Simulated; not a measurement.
# Relaxation around Br on the As site in AlAs

Br on the As site in AlAs, a crystal with space group F4̄3m: neutral, in a supercell of 54 atoms whose total spin moment was set to 2 μB. The atoms were relaxed with r²SCAN.

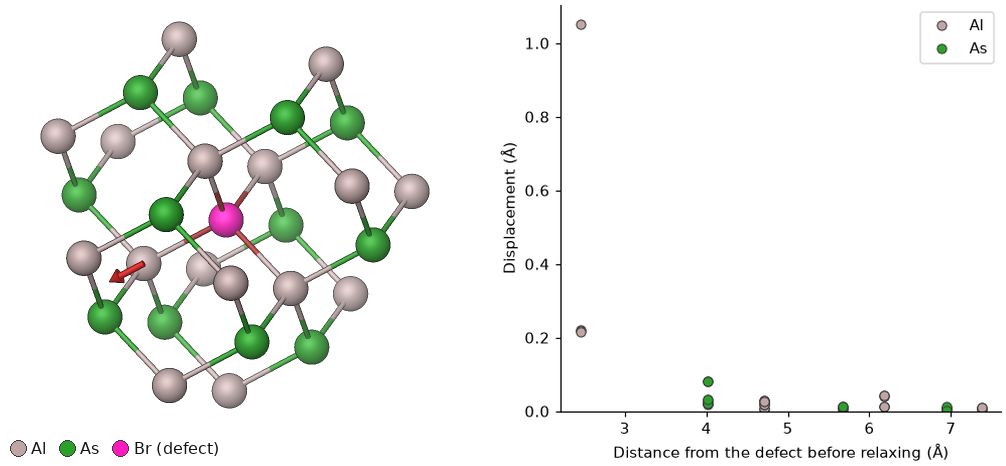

Left: the surroundings of the defect before relaxing, with arrows that show the displacements. Right: how far each other atom moves.

The nearest neighbours of the Br atom are four Al. Their distance from it grows from 2.46 to 2.89 Å on average. They don't all do so alike: afterwards they lie between 2.64 and 3.63 Å away. Br itself leaves the site's centre by 0.12 Å. The largest displacement of another atom is 1.05 Å; beyond 6.0 Å, half the shortest distance between a defect and its periodic image, no atom moves by more than 0.05 Å.

Run time: 54 min on 4 threads of Arm Neoverse V1, shared host (relaxation of atoms, r2SCAN, spin-polarised, Al27As26Br, 54 atoms, k-mesh 2×2×2, cutoff 500 eV).
